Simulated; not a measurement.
System: CSO, space group Cm (No. 8).

Input of the run:
```
crystal:
  lattice:
    - [2.600716, -3.627861, 0.0]
    - [2.600716, 3.627861, 0.0]
    - [-0.93099, 0.0, 4.141623]
  atoms:
    - { symbol: S, position: [0.311682, 0.311682, 0.998505] }
    - { symbol: O, position: [0.783742, 0.783742, 0.436429] }
    - { symbol: C, position: [0.580387, 0.580387, 0.248345] }
hamiltonian:
  xc: pbesol
  pseudopotentials: { kind: paw }
kpoints:
  mp_grid: { grid: [6, 6, 6] }
scf:
  occupations: { method: fixed }
output:
  eigenvalues: true
dielectric:
  method: response
```

Launched with:
```bash
dft run input.yaml --threads 2 --pin off --max-ram 5632MiB --backend cpu --events-out ev --progress --plain --runs-dir out
```

Calculation: Born effective charges by linear response at the zone centre, in units of the proton charge, Cartesian axes of the given cell; plane-wave DFT, no spin polarisation. Level: PBEsol.

k mesh 6×6×6; occupations fixed; potentials built-in PAW; wave cutoff 420 eV; density cutoff 1680 eV; program settings xc grid level 2, xc grid task field_response.

Predict the mean Born effective charge of each atom. The cases: S; O; C.

The largest in size is that of C, 1.17 e, and the charges add up to 0.00 e. C is the most anisotropic: its diagonal components run from 0.11 to 1.88 e.

```
atom  mean Born effective charge (e)  Born charge xx (e)  Born charge zz (e)
   S                           -0.28              -0.498              -0.394
   O                           -0.88              -1.377              -1.119
   C                            1.17               1.876               1.514
```

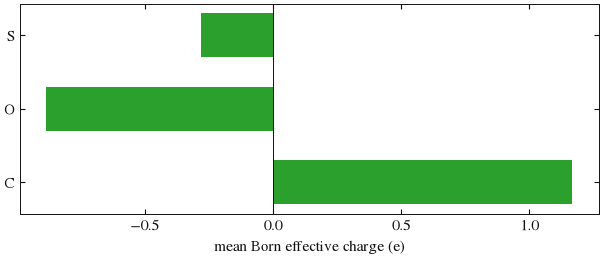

The run behind this (3 atoms in its input) took 40 s on 2 threads of Arm Neoverse V1, with a peak memory of 0.48 GiB. The host was shared with other jobs. The program was a development build.
